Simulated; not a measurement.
# HoO: a trial structure relaxed

Where does this trial cell of HoO go when cell and atoms are let free?

Method: DFT PBE, scalar-relativistic, plane waves, PAW; 4f electrons in the core of a trivalent norm-conserving potential.

**1. The structure to begin with**

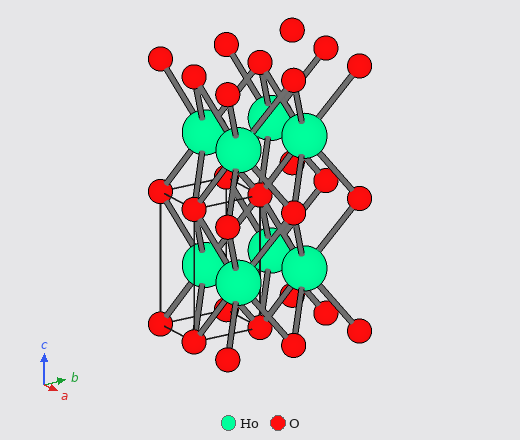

Start, viewed slightly off an axis; holmium green, oxygen red. 2×2×2 cells are drawn. Atoms on the faces are drawn again on the opposite ones.

As a file:

```
CELL_PARAMETERS angstrom
3.15473 0.00000 0.00000
-1.57736 2.73207 0.00000
0.00000 0.00000 4.20428
ATOMIC_POSITIONS crystal
Ho 0.66667 0.33333 0.50000
O 0.00000 0.00000 0.00000
```

A structure generator made this guess: species swapped into a database cell of MgSn (P-6m2, No. 187), with O on the Mg sites and Ho on the Sn sites. Its size is a rough estimate.

**2. A first look at the guess**

Input file input.yaml:

```yaml
crystal:
  lattice:
    - [3.154725, 0.0, 0.0]
    - [-1.5773625, 2.73207199, 0.0]
    - [0.0, 0.0, 4.20427694]
  atoms:
    - { symbol: Ho, position: [0.66666667, 0.33333333, 0.5] }
    - { symbol: O, position: [0.0, 0.0, 0.0] }
basis:
  ecutwfc: 690
kpoints:
  mp_grid: { grid: [6, 6, 4] }
hamiltonian:
  xc: pbe
  pseudopotentials:
    kind: paw
    paw: { Ho: "pseudopotentials/pbe/nc/lanthanide_3plus/Ho.nc.paw" }
scf:
  occupations: { method: gaussian, width: 0.1 }
  lower_state_search: "off"
output:
  forces: true
  stress: true
  eigenvalues: true
```

On the command line:

```console
$ dft run input.yaml --threads 1 --pin off --max-ram 2560MiB --backend cpu --events-out ev --progress --plain --runs-dir out
```

Standard output (excerpt; [...] marks lines left out):

```text
Warning: RAYON_NUM_THREADS=1 ignored (pool sized by the plan → 1); use --threads N
Ho: read from a norm-conserving record beside PAW files; such a site has no one-centre terms, and under a hybrid no exact exchange with its core (scaled_semilocal), whatever hamiltonian.pseudopotentials.frozen_core_exchange says
[...]
Pseudopotentials: kind: paw
Pseudopotential: Ho, nc, valence charge 11, recommended cutoff 680.284656 eV (normal), <dir>
Pseudopotential: O, paw, valence charge 6, recommended cutoff 420 eV (normal), O.paw
Functional definition: PBE
[...]
Crystal: 2 atoms, lattice volume = 36.236 Å³
Basis set: ecut = 690 eV, 1507 PW (Γ), exchange–correlation on 60×60×80 points (8 copies of the dense FFT grid, shifted against one another)
[...]
SCF converged after 9 iterations
Free energy (F): -1769.053012 eV
[...]
E sigma→0 (E₀):  -1769.045893 eV
Entropy (-TS):   -0.014239 eV (-7.119 meV/atom)
Fermi energy:    9.484218 eV
[...]
--- Forces (eV/Å), atoms counted from 1 ---
  atom   1  Ho     0.00000000    -0.00000000     0.00000000
  atom   2  O      0.00000000    -0.00000000     0.00000000
[...]
--- Stress (GPa, compression-positive) ---
        9.271363       0.000000       0.000000
        0.000000       9.271363       0.000000
        0.000000       0.000000     -64.559480
  P = ⅓ Tr σ = -15.3389 GPa (-153.389 kbar)
--- Band table (eV; the first three rows and the last of 21) ---
  k-point 0: bands = ["-39.8604", "-14.4364", "-14.0952", "-14.0952", "-7.0257", "6.6365", "7.0725", "8.7775", "8.7775", "12.3024", "12.3024", "12.4849", "15.7471"]
[...]
```

It took 3.3 s on 1 thread of Intel Xeon at 2.50GHz (Skylake/Cascade Lake), shared host; peak memory 0.31 GiB.

From the probe: pressure -15.3 GPa, largest force 0.00 eV/Å, gap on this mesh none (metal). A guess like this is first relaxed loosely on the coarse mesh.

**3. Coarse relaxation**

input.yaml, as its differences from that of step 2:

```diff
@@ -24 +24,6 @@
   eigenvalues: true
+relax:
+  adjacent_minimum: "off"
+  f_tol: 0.04
+  max_steps: 70
+  cell: { stress_tol: 0.4 }
```

On the command line:

```console
$ dft run input.yaml --threads 1 --pin off --max-ram 2560MiB --backend cpu --events-out ev --progress --plain --runs-dir out
```

Standard output:

```text
Warning: RAYON_NUM_THREADS=1 ignored (pool sized by the plan → 1); use --threads N
Ho: read from a norm-conserving record beside PAW files; such a site has no one-centre terms, and under a hybrid no exact exchange with its core (scaled_semilocal), whatever hamiltonian.pseudopotentials.frozen_core_exchange says
Engine: dft, x86_64-unknown-linux-gnu
[... 4 set-up lines as earlier in the session ...]
  parameter kappa = 0.804
  parameter beta = 0.06672455060314922
  exchange = pbe_x(kappa = kappa, mu = beta*pi^2/3)
  correlation = pbe_c(beta = beta)
Crystal: 2 atoms, lattice volume = 36.236 Å³
Basis set: ecut = 690 eV, 1507 PW (Γ), exchange–correlation on 60×60×80 points (8 copies of the dense FFT grid, shifted against one another)
Bands: 13, of which v1, the nominal top of the filled ones, is band 9 counted from 1 (8 counted from 0)
Symmetry: 12 space group operations
Space group: P-6m2 (ITA 187), of the structure as read, at distance tolerance 3.3e-5 Å
k-points: 21 of 144 (time reversal used)
Non-local potential: Ho, projectors of the file, l = 0: 2, l = 1: 2, l = 2: 2, l = 3: 1
Non-local potential: O, projectors of the file, l = 0: 2, l = 1: 2, l = 2: 1
PAW form: soft (Blöchl's): semilocal exchange-correlation on the pseudo side does not see the compensation charge
PAW one-centre angular grid: O, 110 points (default); XC on 64 Gauss nodes
Initial density: superposition of atomic densities (chi_scale 0.1, normalization cell, long waves kept (reshape's long-wave potential 0.01 eV rms))
Initial wavefunctions: pseudopotential atomic-orbital guess
Functional: x = pbe(κ = 0.804, μ = 0.2195149727645171), c = pbe(β = 0.06672455060314922)
SCF iter   1: F=—  HF=-1771.743271 eV  |F-HF|=—  |Δ(HF+E_count)|=         —  Δρ=2.30e-1  dr2=3.01e1  ethr=3.10e-3  ⟨swp⟩=5.8  Hψ=1574  notcnv=0
preconditioner: auto → none  [metal: Δε(μ)=0.067 eV  Ē_g=7.664 eV  σ=0.100 eV  W_gap=0.35  n_scr=8 (ndim 8)  ℏωp=18.5 eV  f_vac=0.000  D(μ)=3.10/eV (n_scr^D=34)  sad-step TF]
SCF iter   2: F=—  HF=-1770.020832 eV  |F-HF|=—  |Δ(HF+E_count)|=    1.72e0  Δρ=1.60e-1  dr2=1.29e1  ethr=3.10e-3  ⟨swp⟩=3.0  Hψ=584  notcnv=0  defer=4
SCF iter   3: F=—  HF=-1769.078935 eV  |F-HF|=—  |Δ(HF+E_count)|=   9.42e-1  Δρ=2.48e-2  dr2=2.43e-1  ethr=3.10e-3  ⟨swp⟩=2.6  Hψ=483  notcnv=0  defer=6
SCF iter   4: F=—  HF=-1769.058620 eV  |F-HF|=—  |Δ(HF+E_count)|=   2.03e-2  Δρ=6.88e-3  dr2=2.68e-2  ethr=1.43e-3  ⟨swp⟩=2.7  Hψ=527  notcnv=0  defer=3
SCF iter   5: F=—  HF=-1769.054461 eV  |F-HF|=—  |Δ(HF+E_count)|=   4.16e-3  Δρ=3.53e-3  dr2=7.73e-3  ethr=1.58e-4  ⟨swp⟩=1.8  Hψ=325  notcnv=0  defer=3
SCF iter   6: F=—  HF=-1769.053133 eV  |F-HF|=—  |Δ(HF+E_count)|=   1.33e-3  Δρ=9.17e-4  dr2=6.36e-4  ethr=4.55e-5  ⟨swp⟩=1.6  Hψ=297  notcnv=0  defer=3
SCF iter   7: F=—  HF=-1769.053017 eV  |F-HF|=—  |Δ(HF+E_count)|=   1.15e-4  Δρ=1.50e-4  dr2=1.36e-5  ethr=3.74e-6  ⟨swp⟩=1.6  Hψ=301  notcnv=0  defer=3
SCF iter   8: F=—  HF=-1769.053012 eV  |F-HF|=—  |Δ(HF+E_count)|=   4.99e-6  Δρ=2.24e-5  dr2=1.37e-7  ethr=7.98e-8  ⟨swp⟩=2.6  Hψ=449  notcnv=0  defer=3
SCF iter   9: F=-1769.053012 eV  HF=-1769.053012 eV  |F-HF|=6.44e-8  |Δ(HF+E_count)|=   1.44e-8  Δρ=1.09e-5  dr2=7.39e-8  ethr=5.88e-10  ⟨swp⟩=7.9  Hψ=1542  notcnv=0
SCF 1 converged in 9 iterations: F = -1769.053012 eV  dr2 = 7.39e-8
relax step   1: F+E_penalty+E_count = -1769.05301228 eV  Δ(F+E_penalty+E_count) = +0.000e0 eV  max|allowed force component| = 1.619e-17 eV/Å  Δτ_max = 0.0000 Å  P = -15.339 GPa  Ω = 36.236 Å³  (9 SCF iters, dr2 threshold 1.00e-7 eV, accepted)
Crystal: 2 atoms, lattice volume = 34.977 Å³
Basis set: ecut = 690 eV, 1421 PW (Γ), exchange–correlation on 60×60×80 points (8 copies of the dense FFT grid, shifted against one another)
Initial density: handed on by an earlier stage of this run
Initial wavefunctions: those handed on with the density
iter 1 solved again at ethr=3.42e-5 eV; its pass at ethr=3.10e-3 eV (dr2=5.81e-3 eV) is discarded
SCF iter   1: F=—  HF=-1769.761170 eV  |F-HF|=—  |Δ(HF+E_count)|=         —  Δρ=5.54e-3  dr2=6.03e-3  ethr=3.42e-5  ⟨swp⟩=2.8  Hψ=2198  notcnv=0
preconditioner: auto → none  [metal: Δε(μ)=0.029 eV  Ē_g=9.570 eV  σ=0.100 eV  W_gap=0.16  n_scr=8 (ndim 8)  ℏωp=18.8 eV  f_vac=0.000  D(μ)=2.51/eV (n_scr^D=22)]
SCF iter   2: F=—  HF=-1769.760685 eV  |F-HF|=—  |Δ(HF+E_count)|=   4.85e-4  Δρ=2.51e-3  dr2=1.26e-3  ethr=3.42e-5  ⟨swp⟩=2.0  Hψ=384  notcnv=0
SCF iter   3: F=—  HF=-1769.760874 eV  |F-HF|=—  |Δ(HF+E_count)|=   1.89e-4  Δρ=2.78e-4  dr2=1.35e-5  ethr=7.40e-6  ⟨swp⟩=2.1  Hψ=372  notcnv=0
SCF iter   4: F=—  HF=-1769.760887 eV  |F-HF|=—  |Δ(HF+E_count)|=   1.28e-5  Δρ=8.27e-5  dr2=2.56e-6  ethr=7.96e-8  ⟨swp⟩=2.3  Hψ=449  notcnv=0
iter 5 did not close the SCF: its close was put off for the readings that it lacked (scf_convergence_deferred on its scf_iter line)
SCF iter   5: F=-1769.760887 eV  HF=-1769.760887 eV  |F-HF|=2.34e-9  |Δ(HF+E_count)|=   3.64e-7  Δρ=8.53e-6  dr2=7.00e-9  ethr=1.50e-8  ⟨swp⟩=2.3  Hψ=399  notcnv=0
SCF iter   6: F=-1769.760887 eV  HF=-1769.760887 eV  |F-HF|=3.00e-10  |Δ(HF+E_count)|=   5.70e-9  Δρ=1.52e-6  dr2=2.05e-10  ethr=4.12e-11  ⟨swp⟩=3.3  Hψ=1302  notcnv=0
SCF 2 converged in 6 iterations: F = -1769.760887 eV  dr2 = 2.05e-10
relax step   2: F+E_penalty+E_count = -1769.76088739 eV  Δ(F+E_penalty+E_count) = -7.079e-1 eV  max|allowed force component| = 4.626e-17 eV/Å  Δτ_max = 0.0000 Å  P = -15.240 GPa  Ω = 34.977 Å³  energy of the carried Pulay correction = +5.571e-5 eV  (6 SCF iters, dr2 threshold 2.00e-7 eV, accepted)
Crystal: 2 atoms, lattice volume = 33.321 Å³
Basis set: ecut = 690 eV, 1361 PW (Γ), exchange–correlation on 60×60×80 points (8 copies of the dense FFT grid, shifted against one another)
iter 1 solved again at ethr=3.73e-5 eV; its pass at ethr=3.10e-3 eV (dr2=6.35e-3 eV) is discarded
SCF iter   1: F=—  HF=-1770.357275 eV  |F-HF|=—  |Δ(HF+E_count)|=         —  Δρ=4.80e-3  dr2=6.44e-3  ethr=3.73e-5  ⟨swp⟩=2.6  Hψ=2185  notcnv=0
preconditioner: auto → none  [metal: Δε(μ)=0.086 eV  Ē_g=10.125 eV  σ=0.100 eV  W_gap=0.44  n_scr=8 (ndim 8)  ℏωp=19.3 eV  f_vac=0.000  D(μ)=2.11/eV (n_scr^D=22)]
SCF iter   2: F=—  HF=-1770.356217 eV  |F-HF|=—  |Δ(HF+E_count)|=   1.06e-3  Δρ=2.44e-3  dr2=9.88e-4  ethr=3.73e-5  ⟨swp⟩=2.2  Hψ=408  notcnv=0
SCF iter   3: F=—  HF=-1770.356386 eV  |F-HF|=—  |Δ(HF+E_count)|=   1.69e-4  Δρ=5.06e-4  dr2=4.12e-5  ethr=5.81e-6  ⟨swp⟩=2.6  Hψ=404  notcnv=0
SCF iter   4: F=—  HF=-1770.356420 eV  |F-HF|=—  |Δ(HF+E_count)|=   3.38e-5  Δρ=7.35e-5  dr2=1.47e-6  ethr=2.42e-7  ⟨swp⟩=2.1  Hψ=402  notcnv=0
iter 5 did not close the SCF: its close was put off for the readings that it lacked (scf_convergence_deferred on its scf_iter line)
SCF iter   5: F=-1770.356421 eV  HF=-1770.356421 eV  |F-HF|=5.12e-9  |Δ(HF+E_count)|=   7.16e-7  Δρ=7.04e-6  dr2=1.31e-8  ethr=8.68e-9  ⟨swp⟩=2.3  Hψ=412  notcnv=0
SCF iter   6: F=-1770.356421 eV  HF=-1770.356421 eV  |F-HF|=9.28e-11  |Δ(HF+E_count)|=  4.42e-10  Δρ=1.06e-6  dr2=1.07e-10  ethr=7.70e-11  ⟨swp⟩=3.7  Hψ=1361  notcnv=0
SCF 3 converged in 6 iterations: F = -1770.356421 eV  dr2 = 1.07e-10
relax step   3: F+E_penalty+E_count = -1770.35642076 eV  Δ(F+E_penalty+E_count) = -5.955e-1 eV  max|allowed force component| = 2.776e-17 eV/Å  Δτ_max = 0.0000 Å  P = -13.734 GPa  Ω = 33.321 Å³  energy of the carried Pulay correction = +1.335e-4 eV  (6 SCF iters, dr2 threshold 2.00e-7 eV, accepted)
[... 12 lines left out ...]
relax step   4: F+E_penalty+E_count = -1770.84047161 eV  Δ(F+E_penalty+E_count) = -4.841e-1 eV  max|allowed force component| = 2.776e-17 eV/Å  Δτ_max = 0.0000 Å  P = -10.894 GPa  Ω = 31.567 Å³  energy of the carried Pulay correction = +2.205e-4 eV  (6 SCF iters, dr2 threshold 2.00e-7 eV, accepted)
[... 12 lines left out ...]
relax step   5: F+E_penalty+E_count = -1771.16809482 eV  Δ(F+E_penalty+E_count) = -3.276e-1 eV  max|allowed force component| = 0.000e0 eV/Å  Δτ_max = 0.0000 Å  P = -3.960 GPa  Ω = 29.095 Å³  energy of the carried Pulay correction = +3.531e-4 eV  (6 SCF iters, dr2 threshold 2.00e-7 eV, accepted)
[... 12 lines left out ...]
relax step   6: F+E_penalty+E_count = -1771.33596189 eV  Δ(F+E_penalty+E_count) = -1.679e-1 eV  max|allowed force component| = 5.551e-17 eV/Å  Δτ_max = 0.0000 Å  P = +0.881 GPa  Ω = 27.989 Å³  energy of the carried Pulay correction = +4.139e-4 eV  (6 SCF iters, dr2 threshold 2.00e-7 eV, accepted)
[... 12 lines left out ...]
relax step   7: F+E_penalty+E_count = -1771.35356592 eV  Δ(F+E_penalty+E_count) = -1.760e-2 eV  max|allowed force component| = 4.626e-17 eV/Å  Δτ_max = 0.0000 Å  P = -0.629 GPa  Ω = 28.403 Å³  energy of the carried Pulay correction = +3.884e-4 eV  (6 SCF iters, dr2 threshold 2.00e-7 eV, accepted)
[... 12 lines left out ...]
relax step   8: F+E_penalty+E_count = -1771.35404736 eV  Δ(F+E_penalty+E_count) = -4.814e-4 eV  max|allowed force component| = 9.252e-18 eV/Å  Δτ_max = 0.0000 Å  P = +0.251 GPa  Ω = 28.225 Å³  energy of the carried Pulay correction = +3.985e-4 eV  (6 SCF iters, dr2 threshold 2.00e-7 eV, accepted)
[... 13 lines left out ...]
relax step   9: F+E_penalty+E_count = -1771.35413310 eV  Δ(F+E_penalty+E_count) = -8.574e-5 eV  max|allowed force component| = 4.626e-18 eV/Å  Δτ_max = 0.0000 Å  P = -0.003 GPa  Ω = 28.275 Å³  energy of the carried Pulay correction = +3.956e-4 eV  (6 SCF iters, dr2 threshold 2.00e-7 eV, accepted)
Basis set: ecut = 690 eV, 1147 PW (Γ), exchange–correlation on 60×60×54 points (8 copies of the dense FFT grid, shifted against one another)
Initial wavefunctions: pseudopotential atomic-orbital guess (no wavefunctions were taken with the density)
iter 1 solved again at ethr=1.08e-7 eV; its pass at ethr=3.10e-3 eV (dr2=1.84e-5 eV) is discarded
SCF iter   1: F=—  HF=-1771.353869 eV  |F-HF|=—  |Δ(HF+E_count)|=         —  Δρ=1.55e-4  dr2=3.06e-7  ethr=1.08e-7  ⟨swp⟩=3.8  Hψ=2373  notcnv=0
preconditioner: auto → none  [metal: Δε(μ)=0.152 eV  Ē_g=18.700 eV  σ=0.100 eV  W_gap=0.50  n_scr=8 (ndim 8)  ℏωp=27.0 eV  f_vac=0.000  D(μ)=1.55/eV (n_scr^D=20)]
SCF iter   2: F=—  HF=-1771.353900 eV  |F-HF|=—  |Δ(HF+E_count)|=   3.11e-5  Δρ=7.76e-5  dr2=7.68e-8  ethr=1.80e-9  ⟨swp⟩=2.2  Hψ=417  notcnv=0
iter 3 did not close the SCF: its close was put off for the readings that it lacked (scf_convergence_deferred on its scf_iter line)
SCF iter   3: F=-1771.353903 eV  HF=-1771.353903 eV  |F-HF|=5.32e-11  |Δ(HF+E_count)|=   3.55e-6  Δρ=1.44e-6  dr2=2.05e-10  ethr=4.52e-10  ⟨swp⟩=2.0  Hψ=420  notcnv=0
iter 4 did not close the SCF: its close was put off for the readings that it lacked (scf_convergence_deferred on its scf_iter line)
SCF iter   4: F=-1771.353903 eV  HF=-1771.353903 eV  |F-HF|=1.36e-11  |Δ(HF+E_count)|=  9.16e-11  Δρ=3.66e-7  dr2=7.90e-12  ethr=1.21e-12  ⟨swp⟩=2.0  Hψ=454  notcnv=0
iter 5 did not close the SCF: its close was put off for the readings that it lacked (scf_convergence_deferred on its scf_iter line)
SCF iter   5: F=-1771.353903 eV  HF=-1771.353903 eV  |F-HF|=9.09e-13  |Δ(HF+E_count)|=  1.68e-11  Δρ=1.07e-7  dr2=6.91e-13  ethr=1.00e-12  ⟨swp⟩=1.0  Hψ=273  notcnv=0
iter 6 did not close the SCF: its close was put off for the readings that it lacked (scf_convergence_deferred on its scf_iter line)
SCF iter   6: F=-1771.353903 eV  HF=-1771.353903 eV  |F-HF|=6.82e-13  |Δ(HF+E_count)|=  1.59e-12  Δρ=2.65e-8  dr2=4.28e-14  ethr=1.00e-12  ⟨swp⟩=1.0  Hψ=273  notcnv=0
SCF iter   7: F=-1771.353903 eV  HF=-1771.353903 eV  |F-HF|=0.00e0  |Δ(HF+E_count)|=  2.27e-13  Δρ=4.27e-9  dr2=2.76e-15  ethr=1.00e-12  ⟨swp⟩=2.1  Hψ=734  notcnv=0
SCF 10 converged in 7 iterations: F = -1771.353903 eV  dr2 = 2.76e-15
relax step  10: F+E_penalty+E_count = -1771.35390333 eV  Δ(F+E_penalty+E_count) = +2.298e-4 eV  max|allowed force component| = 1.388e-17 eV/Å  Δτ_max = 0.0000 Å  P = +0.007 GPa  Ω = 28.275 Å³  stress off target by 1.79e-2 GPa  SCF on the basis re-selected at this cell (its energy is not comparable with the rows above)  (7 SCF iters)
basis re-selected at this cell: Δ(F+E_penalty+E_count) = +2.298e-4 eV, ΔP = +0.010 GPa vs the last step (what re-selecting the basis moved, of the pressure what is left beyond the Pulay correction that the steps carried, after the strain that the cell walked since its last selection, with what the two solves' SCF thresholds leave and, on support functions, any second-order correction that the steps lacked; it is no measure of the basis error at this ecutwfc). The dense FFT grid was sized anew with the basis: this SCF ran on 30×30×27 points, the steps before it on 30×30×40, so part of this shift can come from that change (see relax.cell in the input reference). This SCF's stress stands 1.79e-2 GPa from its target on what of the cell is left free (relax.cell.stress_tol is 4.00e-1 GPa) and its largest allowed force component is 1.39e-17 eV/Å (relax.f_tol is 4.00e-2 eV/Å): within both
SCF converged after 7 iterations
Free energy (F): -1771.353903 eV
Harris-Foulkes:  -1771.353903 eV  (|F-HF|=0.00e0)
Internal energy: -1771.346176 eV  (E = F + TS)
E sigma→0 (E₀):  -1771.350040 eV
Entropy (-TS):   -0.007727 eV (-3.864 meV/atom)
Fermi energy:    14.839800 eV
--- Per-component energies (eV) ---
  E_band       = -66.999836
  E_kinetic    = 475.281877
  E_local      = -716.380525  (includes V_loc(G=0)·N_el)
  E_nonlocal   = 62.250406
  E_hartree    = 224.426842
  E_xc         = -378.015071
  E_vxc        = -301.657286  (∫ρ·V_xc dr)
  E_paw        = -157.792181  (= ΣΔE_a)
  E_vpaw       = -35.348275  (= ΣTr[D̂ρ^β])
  E_aug_tail   = 0.000281  (compensation charges beyond the density's cutoff)
  E_ewald      = -1281.117806
  E_smearing   = -0.007727  (= −TS)
  E_closure    = 0.000000  (closes the sum)
  Σ components = -1771.353903   (vs F -1771.353903, Δ=0.00e0)
--- Forces (eV/Å), atoms counted from 1 ---
  atom   1  Ho     0.00000000    -0.00000000     0.00000000
  atom   2  O      0.00000000     0.00000000     0.00000000
  max |Σ_I F_I| component: 9.25e-18 eV/Å
--- Stress (GPa, compression-positive) ---
        0.017881      -0.000000       0.000000
       -0.000000       0.017881       0.000000
        0.000000       0.000000      -0.013294
  P = ⅓ Tr σ = 0.0075 GPa (0.075 kbar)
--- Band table (eV; the first three rows and the last of 21) ---
  k-point 0: bands = ["-34.6993", "-9.1270", "-9.1270", "-9.1158", "-5.3178", "9.7313", "9.7313", "10.4875", "12.7398", "14.6790", "18.4105", "18.4105", "21.1574"]
  k-point 1: bands = ["-34.6541", "-10.0689", "-9.0656", "-9.0656", "-4.4555", "8.4661", "9.8748", "9.8748", "14.8935", "16.9325", "17.2681", "17.2681", "20.2811"]
  k-point 2: bands = ["-34.6084", "-10.7943", "-9.0030", "-9.0030", "-3.7728", "7.1745", "9.9841", "9.9841", "16.5266", "16.8086", "16.8086", "18.9417", "18.9417"]
  k-point 20: bands = ["-34.4993", "-10.0295", "-9.8095", "-9.7249", "-4.8638", "7.6128", "8.8158", "10.2077", "16.1878", "18.6872", "19.6760", "21.1001", "21.5677"]
--- Relaxed structure (9 steps of the walk, 9 accepted, 1 SCFs on fresh bases) ---
  F+E_penalty+E_count = -1771.35390333 eV   max|allowed force component| = 1.388e-17 eV/Å   (the final SCF, on the basis selected at the relaxed cell)
  cell:  # Å, volume = 28.2752 Å³
    - [3.2471170610209237, -3.427313075799286e-33, 0.0]
    - [-1.6235585305104618, 2.812085863905985, 0.0]
    - [0.0, 0.0, 3.0965593745487014]
  atoms:
    - { symbol: Ho, position: [0.6666666666666666, 0.3333333333333333, 0.49999999999999994] }
    - { symbol: O, position: [-9.251858607474687e-18, -1.8503717008154225e-17, 0.0] }
```

Wall time 40 s (1 thread of Intel Xeon at 2.50GHz (Skylake/Cascade Lake), shared host); peak memory 0.34 GiB.

Step by step:

| step | E - E(step 1) (eV/cell) | largest force component (eV/Å) | pressure (GPa) | volume (Å³) |
| --- | --- | --- | --- | --- |
| 1 | 0.0000 | 0.0000 | -15.34 | 36.24 |
| 2 | -0.7079 | 0.0000 | -15.24 | 34.98 |
| 3 | -1.3034 | 0.0000 | -13.73 | 33.32 |
| 4 | -1.7875 | 0.0000 | -10.89 | 31.57 |
| 5 | -2.1151 | 0.0000 | -3.96 | 29.10 |
| 6 | -2.2830 | 0.0000 | 0.88 | 27.99 |
| 7 | -2.3006 | 0.0000 | -0.63 | 28.40 |
| 8 | -2.3010 | 0.0000 | 0.25 | 28.22 |
| 9 | -2.3011 | 0.0000 | 0.00 | 28.28 |
| 10 | -2.3009 | 0.0000 | 0.01 | 28.28 |

Step 1 is the start. Step 10 repeats the geometry before it on a plane-wave basis chosen anew for that cell, so its energy need not be comparable with the rows above.

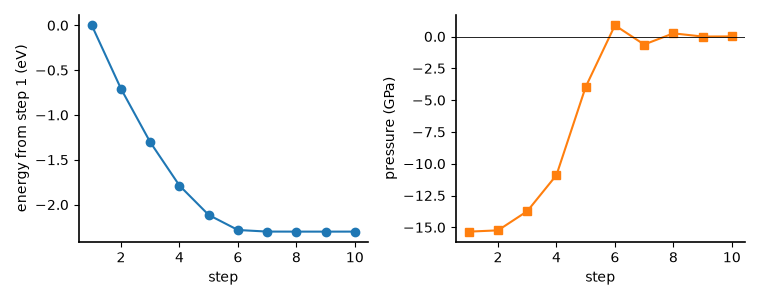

Energy and pressure along the relaxation.

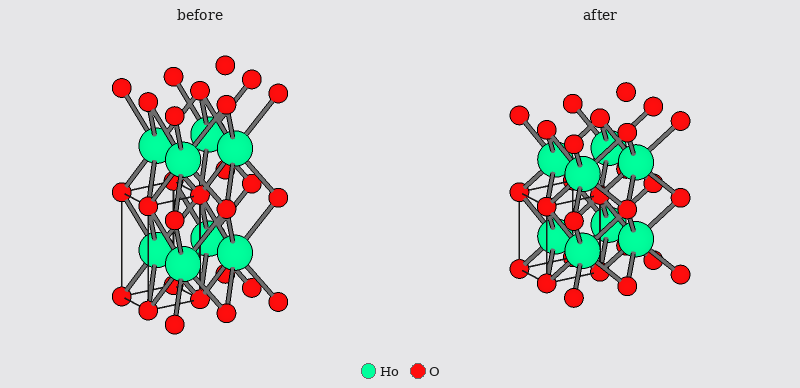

The structure before (left) and after (right) the relaxation, drawn at the same scale.

|  | before | after | change |
| --- | --- | --- | --- |
| a (Å) | 3.155 | 3.247 | +2.9 % |
| b (Å) | 3.155 | 3.247 | +2.9 % |
| c (Å) | 4.204 | 3.097 | -26.3 % |
| volume (Å³/atom) | 18.12 | 14.14 | -22.0 % |
| shortest distance (Å) | 2.781 | 2.431 | -12.6 % |
| space group (0.01 Å) | P-6m2 | P-6m2 | same |

The run keeps the 12 symmetry operations of the start, so it could not have lowered the symmetry.

(Continued in part 2 of 3.)
